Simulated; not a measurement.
Geometry relaxation, with input and output: YTiO3 (part 1 of 3)

System: YTiO3 (Pnma, 20 atoms in the cell).
Method: DFT PBE+U, scalar-relativistic, plane waves, PAW, Ueff = 3 eV on Ti d, spin-polarised.

The structure derives from an entry of the Crystallography Open Database. Figures and captions count atoms from 1; the log counts them from 0 in places.

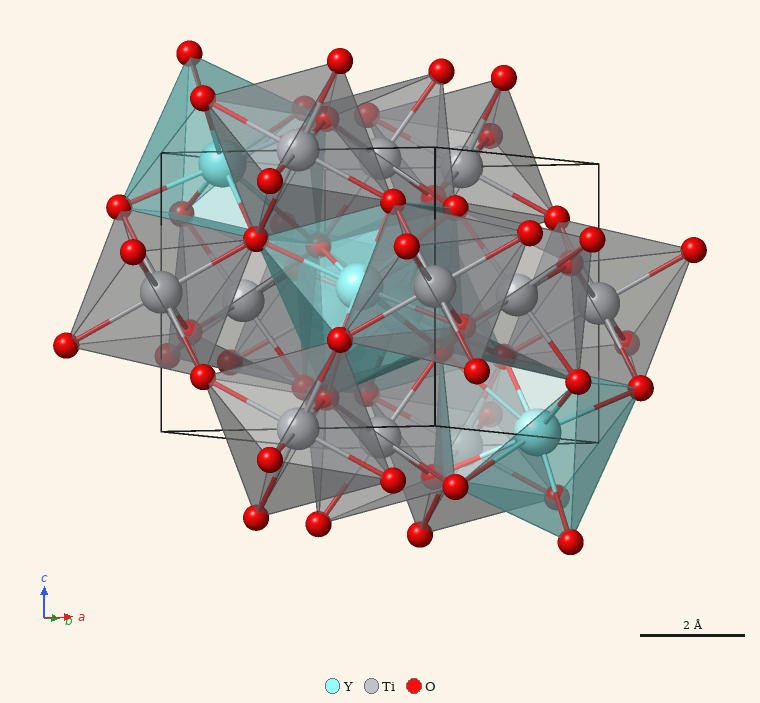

*The input geometry (polyhedral view of the cell of the calculation, seen at an oblique angle; polyhedra are completed across the faces of the cell).*

Input:
```yaml
crystal:
  lattice:
    - [5.7942053127, 0.0, 0.0]
    - [0.0, 7.6860448932, 0.0]
    - [0.0, 0.0, 5.3841836698]
  atoms:
    - { symbol: "Y", position: [0.0745318161, 0.25, 0.9759204329] }
    - { symbol: "Y", position: [0.4254681839, 0.75, 0.4759204329] }
    - { symbol: "Y", position: [0.5745318161, 0.25, 0.5240795671] }
    - { symbol: "Y", position: [0.9254681839, 0.75, 0.0240795671] }
    - { symbol: Ti, position: [0.5, 0.0, 0.0], spin: 0.75 }
    - { symbol: Ti, position: [0.0, 0.0, 0.5], spin: 0.75 }
    - { symbol: Ti, position: [0.0, 0.5, 0.5], spin: 0.75 }
    - { symbol: Ti, position: [0.5, 0.5, 0.0], spin: 0.75 }
    - { symbol: O, position: [0.4533262453, 0.25, 0.1276595109] }
    - { symbol: O, position: [0.0466737547, 0.75, 0.6276595109] }
    - { symbol: O, position: [0.9533262453, 0.25, 0.3723404891] }
    - { symbol: O, position: [0.5466737547, 0.75, 0.8723404891] }
    - { symbol: O, position: [0.311199869, 0.0594983603, 0.6884302125] }
    - { symbol: O, position: [0.188800131, 0.9405016397, 0.1884302125] }
    - { symbol: O, position: [0.811199869, 0.4405016397, 0.8115697875] }
    - { symbol: O, position: [0.688800131, 0.5594983603, 0.3115697875] }
    - { symbol: O, position: [0.688800131, 0.9405016397, 0.3115697875] }
    - { symbol: O, position: [0.811199869, 0.0594983603, 0.8115697875] }
    - { symbol: O, position: [0.188800131, 0.5594983603, 0.1884302125] }
    - { symbol: O, position: [0.311199869, 0.4405016397, 0.6884302125] }
basis:
  ecutwfc: 420
  ecutrho_ratio: 4
kpoints:
  mp_grid: { grid: [4, 4, 4] }
hamiltonian:
  xc: pbe
  hubbard:
    sites:
      - { species: Ti, l: d, u_eff: 3.0, starting_ns: start.occupation_matrices }
    ns_hold: { iters: 6 }
scf:
  occupations: { method: gaussian, width: 0.05 }
  lower_state_search: "off"
output:
  forces: true
  stress: true
  eigenvalues: true
  populations: true
magnetization:
  spin_polarized: true
relax:
  f_tol: 0.04
  max_steps: 40
  cell: { stress_tol: 0.4, fix: [volume] }
```

Run on 8 threads of AMD EPYC (Zen 3), 32 GiB of memory available, shared host.

Run as:
```bash
dft run input.yaml --threads 8 --pin off --max-ram 22528MiB --backend cpu --events-out ev --progress --plain --runs-dir out
```

Log:
```
Y: projections on atomic orbitals take those of the free atom [Ar 3d10] 4s2 4p6 4d1 5s2, of charge +0.00 (hamiltonian.pseudopotentials.projection_atoms); the dataset's partial waves leave at most 3.7e-6 of an orbital's norm unspanned inside its sphere
Ti: projections on atomic orbitals take those of the free atom [Ne] 3s2 3p6 3d2 4s2, of charge +0.00 (hamiltonian.pseudopotentials.projection_atoms); the dataset's partial waves leave at most 4.1e-7 of an orbital's norm unspanned inside its sphere
O: projections on atomic orbitals take those of the free atom [He] 2s2 2p4, of charge +0.00 (hamiltonian.pseudopotentials.projection_atoms); the dataset's partial waves leave at most 1.9e-8 of an orbital's norm unspanned inside its sphere
hamiltonian.hubbard.sites[].starting_ns: atoms 4, 5, 6, 7 take their starting occupation matrices from start.occupation_matrices, whose run converged (SHA-256 )
Engine: dft, x86_64-unknown-linux-gnu
Pseudopotentials: kind: paw
Pseudopotential: Y, paw, valence charge 11, recommended cutoff 420 eV (normal), Y.paw
Pseudopotential: Ti, paw, valence charge 12, recommended cutoff 420 eV (normal), Ti.paw
Pseudopotential: O, paw, valence charge 6, recommended cutoff 420 eV (normal), O.paw
Functional definition: PBE
  parameter kappa = 0.804
  parameter beta = 0.06672455060314922
  exchange = pbe_x(kappa = kappa, mu = beta*pi^2/3)
  correlation = pbe_c(beta = beta)
Crystal: 20 atoms, lattice volume = 239.782 Å³
Basis set: ecut = 420 eV, 4687 PW (Γ), exchange–correlation on 80×108×72 points (8 copies of the dense FFT grid, shifted against one another)
Bands: 104, of which v1, the nominal top of the filled ones, is band 82 counted from 1 (81 counted from 0)
Symmetry: 8 space group operations
Space group: Pnma (ITA 62), of the structure as read, at distance tolerance 6.2e-5 Å
Magnetic group: BNS 62.441 (UNI 539), of the structure as read, at distance tolerance 6.2e-5 Å
k-points: 27 of 64
Non-local potential: Y, projectors of the file, l = 0: 3, l = 1: 2, l = 2: 2, l = 3: 1
Non-local potential: Ti, projectors of the file, l = 0: 3, l = 1: 2, l = 2: 3, l = 3: 1
Non-local potential: O, projectors of the file, l = 0: 2, l = 1: 2, l = 2: 1
PAW form: soft (Blöchl's): semilocal exchange-correlation on the pseudo side does not see the compensation charge
PAW one-centre angular grid: Y, 590 points (default); XC on 64 Gauss nodes
PAW one-centre angular grid: Ti, 590 points (default); XC on 64 Gauss nodes
PAW one-centre angular grid: O, 110 points (default); XC on 64 Gauss nodes
Initial density: superposition of atomic densities (chi_scale 0.1, normalization cell, long waves kept (reshape's long-wave potential 0.00 eV rms))
Starting moments: Σ|m| = 3 μB on 4 of 20 sites
Initial wavefunctions: pseudopotential atomic-orbital guess
Functional: x = pbe(κ = 0.804, μ = 0.2195149727645171), c = pbe(β = 0.06672455060314922)
SCF iter   1: F=—  HF=-32228.280312 eV  |F-HF|=—  |Δ(HF+E_count)|=         —  Δρ=4.17e-2 (↑4.17e-2 ↓2.42e-2)  dr2=5.30e0  dr2_m=7.81e-1  M=4.000 μB ∫|m|=4.103 μB  β_m=1.00  ethr=3.10e-3  ⟨swp⟩=5.0  Hψ=21286  notcnv=0  defer=41
preconditioner: auto → Resta (q_TF=auto, 2.561 Å⁻¹)  ε∞=4.9  [insulator: Δε(μ)=1.614 eV  Ē_g=13.594 eV  σ=0.050 eV  W_gap=1.00  n_scr=62 (ndim 8)  ℏωp=26.7 eV  f_vac=0.000  D(μ)=0.00/eV (n_scr^D=0)  ε∞_Penn≈4.9]
spin=Collinear: Resta preconditioning applied to the charge; magnetization (m = ρ↑ − ρ↓) channel mixes plain (no charge-response kernel on spin).
SCF iter   2: F=—  HF=-32228.658842 eV  |F-HF|=—  |Δ(HF+E_count)|=   3.79e-1  Δρ=2.27e-2 (↑2.27e-2 ↓1.92e-2)  dr2=2.93e0  dr2_m=2.83e-2  M=4.000 μB ∫|m|=4.188 μB  β_m=1.00  ethr=3.10e-3  ⟨swp⟩=2.0  Hψ=8493  notcnv=0  defer=805
SCF iter   3: F=—  HF=-32228.599809 eV  |F-HF|=—  |Δ(HF+E_count)|=   5.90e-2  Δρ=5.60e-3 (↑5.60e-3 ↓4.90e-3)  dr2=1.67e-1  dr2_m=1.79e-3  M=4.000 μB ∫|m|=4.199 μB  β_m=0.30  ethr=1.79e-3  ⟨swp⟩=2.6  Hψ=9704  notcnv=0  defer=809
SCF iter   4: F=—  HF=-32228.719387 eV  |F-HF|=—  |Δ(HF+E_count)|=   1.20e-1  Δρ=3.15e-3 (↑3.15e-3 ↓2.93e-3)  dr2=4.88e-2  dr2_m=5.86e-4  M=4.000 μB ∫|m|=4.200 μB  β_m=1.00  ethr=1.02e-4  ⟨swp⟩=2.3  Hψ=7594  notcnv=0  defer=809
SCF iter   5: F=—  HF=-32228.787270 eV  |F-HF|=—  |Δ(HF+E_count)|=   6.79e-2  Δρ=1.40e-3 (↑1.33e-3 ↓1.40e-3)  dr2=1.19e-2  dr2_m=9.52e-5  M=4.000 μB ∫|m|=4.206 μB  β_m=1.00  ethr=2.98e-5  ⟨swp⟩=2.0  Hψ=7258  notcnv=0  defer=809
SCF iter   6: F=—  HF=-32228.816446 eV  |F-HF|=—  |Δ(HF+E_count)|=   2.92e-2  Δρ=5.09e-4 (↑5.09e-4 ↓4.62e-4)  dr2=1.47e-3  dr2_m=1.61e-5  M=4.000 μB ∫|m|=4.206 μB  β_m=1.00  ethr=7.26e-6  ⟨swp⟩=2.1  Hψ=9149  notcnv=0  defer=803
SCF iter   7: F=—  HF=-32228.828817 eV  |F-HF|=—  |Δ(HF+E_count)|=   1.24e-2  Δρ=2.38e-4 (↑2.38e-4 ↓2.13e-4)  dr2=2.81e-4  dr2_m=3.25e-6  M=4.000 μB ∫|m|=4.204 μB  β_m=0.30  ethr=8.99e-7  ⟨swp⟩=2.0  Hψ=9346  notcnv=0  defer=799
Mixer restart at iter 7: flushing history
spin-set hold released at iteration 7 (site moments contracting): the magnetisation degrees of freedom join the quasi-Newton model from the next iteration; the mixer history was flushed
SCF iter   8: F=—  HF=-32228.835398 eV  |F-HF|=—  |Δ(HF+E_count)|=         —  Δρ=2.01e-4 (↑2.01e-4 ↓1.62e-4)  dr2=1.74e-4  dr2_m=7.00e-6  M=4.000 μB ∫|m|=4.204 μB  β_m=0.30  ethr=1.71e-7  ⟨swp⟩=2.0  Hψ=8929  notcnv=0  defer=795
SCF iter   9: F=—  HF=-32228.838751 eV  |F-HF|=—  |Δ(HF+E_count)|=   3.35e-3  Δρ=1.71e-4 (↑1.71e-4 ↓1.25e-4)  dr2=1.14e-4  dr2_m=9.01e-6  M=4.000 μB ∫|m|=4.204 μB  β_m=0.65  ethr=1.06e-7  ⟨swp⟩=2.0  Hψ=8680  notcnv=0  defer=795
SCF iter  10: F=—  HF=-32228.842287 eV  |F-HF|=—  |Δ(HF+E_count)|=   3.54e-3  Δρ=6.48e-5 (↑6.48e-5 ↓4.20e-5)  dr2=1.09e-5  dr2_m=3.54e-6  M=4.000 μB ∫|m|=4.202 μB  β_m=0.82  ethr=6.93e-8  ⟨swp⟩=2.5  Hψ=9394  notcnv=0  defer=795
SCF iter  11: F=—  HF=-32228.842453 eV  |F-HF|=—  |Δ(HF+E_count)|=   1.66e-4  Δρ=4.26e-5 (↑4.26e-5 ↓1.71e-5)  dr2=5.61e-6  dr2_m=7.75e-7  M=4.000 μB ∫|m|=4.201 μB  β_m=0.91  ethr=6.68e-9  ⟨swp⟩=2.0  Hψ=8811  notcnv=0  defer=795
SCF iter  12: F=—  HF=-32228.842461 eV  |F-HF|=—  |Δ(HF+E_count)|=   7.41e-6  Δρ=3.83e-5 (↑3.83e-5 ↓2.83e-5)  dr2=6.66e-6  dr2_m=4.53e-7  M=4.000 μB ∫|m|=4.201 μB  β_m=0.93  ethr=3.42e-9  ⟨swp⟩=2.0  Hψ=8905  notcnv=0  defer=795
SCF iter  13: F=—  HF=-32228.842464 eV  |F-HF|=—  |Δ(HF+E_count)|=   3.25e-6  Δρ=2.39e-5 (↑2.39e-5 ↓7.60e-6)  dr2=8.14e-7  dr2_m=3.20e-7  M=4.000 μB ∫|m|=4.201 μB  β_m=0.96  ethr=3.42e-9  ⟨swp⟩=2.0  Hψ=9045  notcnv=0  defer=795
SCF iter  14: F=—  HF=-32228.842469 eV  |F-HF|=—  |Δ(HF+E_count)|=   5.32e-6  Δρ=1.66e-5 (↑1.66e-5 ↓5.40e-6)  dr2=4.33e-7  dr2_m=1.49e-7  M=4.000 μB ∫|m|=4.201 μB  β_m=0.98  ethr=4.96e-10  ⟨swp⟩=2.1  Hψ=9400  notcnv=0  defer=795
SCF iter  15: F=—  HF=-32228.842473 eV  |F-HF|=—  |Δ(HF+E_count)|=   4.10e-6  Δρ=9.07e-6 (↑9.07e-6 ↓3.92e-6)  dr2=2.34e-7  dr2_m=3.40e-8  M=4.000 μB ∫|m|=4.201 μB  β_m=0.99  ethr=2.64e-10  ⟨swp⟩=2.5  Hψ=10253  notcnv=0  defer=795
SCF iter  16: F=-32228.842474 eV  HF=-32228.842474 eV  |F-HF|=7.05e-9  |Δ(HF+E_count)|=   1.16e-6  Δρ=4.17e-6 (↑4.17e-6 ↓2.58e-6)  dr2=5.12e-8  dr2_m=7.00e-9  M=4.000 μB ∫|m|=4.201 μB  ethr=6.10e-11  ⟨swp⟩=11.1  Hψ=28040  notcnv=0
SCF 1 converged in 16 iterations: F = -32228.842474 eV  dr2 = 5.12e-8
  greatest PAW one-centre occupation: 0.999 electrons in one spin orbital (limit 2), on the Ti atom at site 7 (counted from 0), in its partial waves of l = 0
relax step   1: F+E_penalty+E_count = -32228.84247447 eV  Δ(F+E_penalty+E_count) = +0.000e0 eV  max|allowed force component| = 8.265e-2 eV/Å  Δτ_max = 0.0000 Å  P = -1.275 GPa  Ω = 239.782 Å³  fix = [volume]  reactions: volume -1.275 GPa  (16 SCF iters, dr2 threshold 1.00e-7 eV, accepted)
Basis set: ecut = 420 eV, 4681 PW (Γ), exchange–correlation on 80×108×72 points (8 copies of the dense FFT grid, shifted against one another)
Initial density: handed on by an earlier stage of this run
Starting moments: Σ|m| = 3 μB on 4 of 20 sites; this step starts from the density that it was given
Initial wavefunctions: those handed on with the density
iter 1 solved again at ethr=2.58e-6 eV; its pass at ethr=3.10e-3 eV (dr2=4.24e-3 eV) is discarded
SCF iter   1: F=—  HF=-32228.847797 eV  |F-HF|=—  |Δ(HF+E_count)|=         —  Δρ=8.67e-4 (↑8.67e-4 ↓8.37e-4)  dr2=4.30e-3  dr2_m=8.45e-5  M=4.000 μB ∫|m|=4.201 μB  β_m=0.30  ethr=2.58e-6  ⟨swp⟩=3.1  Hψ=25723  notcnv=0
preconditioner: auto → Resta (q_TF=auto, 2.561 Å⁻¹)  ε∞=4.8  [insulator: Δε(μ)=1.788 eV  Ē_g=13.760 eV  σ=0.050 eV  W_gap=1.00  n_scr=62 (ndim 8)  ℏωp=26.7 eV  f_vac=0.000  D(μ)=0.00/eV (n_scr^D=0)  ε∞_Penn≈4.8]
spin=Collinear: Resta preconditioning applied to the charge; magnetization (m = ρ↑ − ρ↓) channel mixes plain (no charge-response kernel on spin).
SCF iter   2: F=—  HF=-32228.847129 eV  |F-HF|=—  |Δ(HF+E_count)|=   6.68e-4  Δρ=6.01e-4 (↑6.01e-4 ↓5.72e-4)  dr2=1.87e-3  dr2_m=4.61e-5  M=4.000 μB ∫|m|=4.201 μB  β_m=0.58  ethr=2.58e-6  ⟨swp⟩=1.0  Hψ=5616  notcnv=0
SCF iter   3: F=—  HF=-32228.846856 eV  |F-HF|=—  |Δ(HF+E_count)|=   2.73e-4  Δρ=1.73e-4 (↑1.73e-4 ↓1.72e-4)  dr2=2.21e-4  dr2_m=2.44e-6  M=4.000 μB ∫|m|=4.201 μB  β_m=0.54  ethr=1.14e-6  ⟨swp⟩=2.0  Hψ=8326  notcnv=0
SCF iter   4: F=—  HF=-32228.846983 eV  |F-HF|=—  |Δ(HF+E_count)|=   1.27e-4  Δρ=4.85e-5 (↑4.85e-5 ↓4.44e-5)  dr2=1.56e-5  dr2_m=2.82e-7  M=4.000 μB ∫|m|=4.201 μB  β_m=0.76  ethr=1.35e-7  ⟨swp⟩=2.0  Hψ=8058  notcnv=0
SCF iter   5: F=—  HF=-32228.846986 eV  |F-HF|=—  |Δ(HF+E_count)|=   3.35e-6  Δρ=1.46e-5 (↑1.46e-5 ↓1.36e-5)  dr2=1.42e-6  dr2_m=1.14e-8  M=4.000 μB ∫|m|=4.201 μB  β_m=0.78  ethr=9.50e-9  ⟨swp⟩=2.1  Hψ=8048  notcnv=0
SCF iter   6: F=—  HF=-32228.846986 eV  |F-HF|=—  |Δ(HF+E_count)|=   1.38e-7  Δρ=7.73e-6 (↑7.73e-6 ↓7.66e-6)  dr2=4.66e-7  dr2_m=1.04e-9  M=4.000 μB ∫|m|=4.201 μB  β_m=0.69  ethr=8.63e-10  ⟨swp⟩=2.0  Hψ=8311  notcnv=0
SCF iter   7: F=—  HF=-32228.846986 eV  |F-HF|=—  |Δ(HF+E_count)|=   4.46e-8  Δρ=1.94e-6 (↑1.94e-6 ↓1.59e-6)  dr2=2.05e-8  dr2_m=4.98e-10  M=4.000 μB ∫|m|=4.201 μB  β_m=0.69  ethr=2.60e-10  ⟨swp⟩=8.2  Hψ=19525  notcnv=0
Mixer restart at iter 7: flushing history
SCF iter   8: F=—  HF=-32228.846987 eV  |F-HF|=—  |Δ(HF+E_count)|=         —  Δρ=1.97e-6 (↑1.97e-6 ↓1.70e-6)  dr2=2.32e-8  dr2_m=4.14e-10  M=4.000 μB ∫|m|=4.201 μB  β_m=0.69  ethr=1.25e-11  ⟨swp⟩=1.0  Hψ=5616  notcnv=0
SCF iter   9: F=—  HF=-32228.847227 eV  |F-HF|=—  |Δ(HF+E_count)|=   2.40e-4  Δρ=1.21e-4 (↑1.21e-4 ↓5.19e-6)  dr2=1.26e-5  dr2_m=8.30e-6  M=4.000 μB ∫|m|=4.201 μB  β_m=0.47  ethr=1.25e-11  ⟨swp⟩=6.0  Hψ=19480  notcnv=0
SCF iter  10: F=—  HF=-32228.847329 eV  |F-HF|=—  |Δ(HF+E_count)|=   1.02e-4  Δρ=1.37e-4 (↑1.37e-4 ↓7.49e-6)  dr2=1.60e-5  dr2_m=1.09e-5  M=4.000 μB ∫|m|=4.201 μB  β_m=0.10  ethr=1.25e-11  ⟨swp⟩=3.7  Hψ=14994  notcnv=0
SCF iter  11: F=—  HF=-32228.847359 eV  |F-HF|=—  |Δ(HF+E_count)|=   3.05e-5  Δρ=1.10e-4 (↑1.10e-4 ↓7.28e-6)  dr2=1.14e-5  dr2_m=6.95e-6  M=4.000 μB ∫|m|=4.201 μB  β_m=0.20  ethr=1.25e-11  ⟨swp⟩=3.0  Hψ=14210  notcnv=0
SCF iter  12: F=—  HF=-32228.847496 eV  |F-HF|=—  |Δ(HF+E_count)|=   1.37e-4  Δρ=7.81e-5 (↑7.81e-5 ↓8.71e-6)  dr2=5.82e-6  dr2_m=3.48e-6  M=4.000 μB ∫|m|=4.201 μB  β_m=0.12  ethr=1.25e-11  ⟨swp⟩=4.0  Hψ=15870  notcnv=0
SCF iter  13: F=—  HF=-32228.847629 eV  |F-HF|=—  |Δ(HF+E_count)|=   1.33e-4  Δρ=6.49e-5 (↑6.49e-5 ↓1.32e-5)  dr2=4.28e-6  dr2_m=2.43e-6  M=4.000 μB ∫|m|=4.201 μB  β_m=0.38  ethr=1.25e-11  ⟨swp⟩=4.0  Hψ=15893  notcnv=0
SCF iter  14: F=—  HF=-32228.847894 eV  |F-HF|=—  |Δ(HF+E_count)|=   2.65e-4  Δρ=3.28e-5 (↑3.28e-5 ↓1.98e-5)  dr2=1.08e-6  dr2_m=7.79e-7  M=4.000 μB ∫|m|=4.201 μB  β_m=0.69  ethr=1.25e-11  ⟨swp⟩=5.2  Hψ=18538  notcnv=0
SCF iter  15: F=—  HF=-32228.847937 eV  |F-HF|=—  |Δ(HF+E_count)|=   4.25e-5  Δρ=1.63e-5 (↑1.63e-5 ↓8.07e-6)  dr2=2.47e-7  dr2_m=2.09e-7  M=4.000 μB ∫|m|=4.201 μB  β_m=0.84  ethr=1.25e-11  ⟨swp⟩=3.7  Hψ=26841  notcnv=0
SCF iter  16: F=-32228.847941 eV  HF=-32228.847941 eV  |F-HF|=1.21e-8  |Δ(HF+E_count)|=   4.06e-6  Δρ=7.63e-6 (↑7.63e-6 ↓3.82e-6)  dr2=1.55e-7  dr2_m=2.51e-8  M=4.000 μB ∫|m|=4.201 μB  ethr=1.25e-11  ⟨swp⟩=6.0  Hψ=21727  notcnv=0
SCF 2 converged in 16 iterations: F = -32228.847941 eV  dr2 = 1.55e-7
[... from here on the iterations of each SCF are left out, up to the last one ...]
```

Run time: the PBE+U fixed-volume relaxation behind this (20 atoms in its input) needed 2.3 min on 8 threads of AMD EPYC 7R43 (Zen 3). The machine was shared with other jobs. The program was a development build.
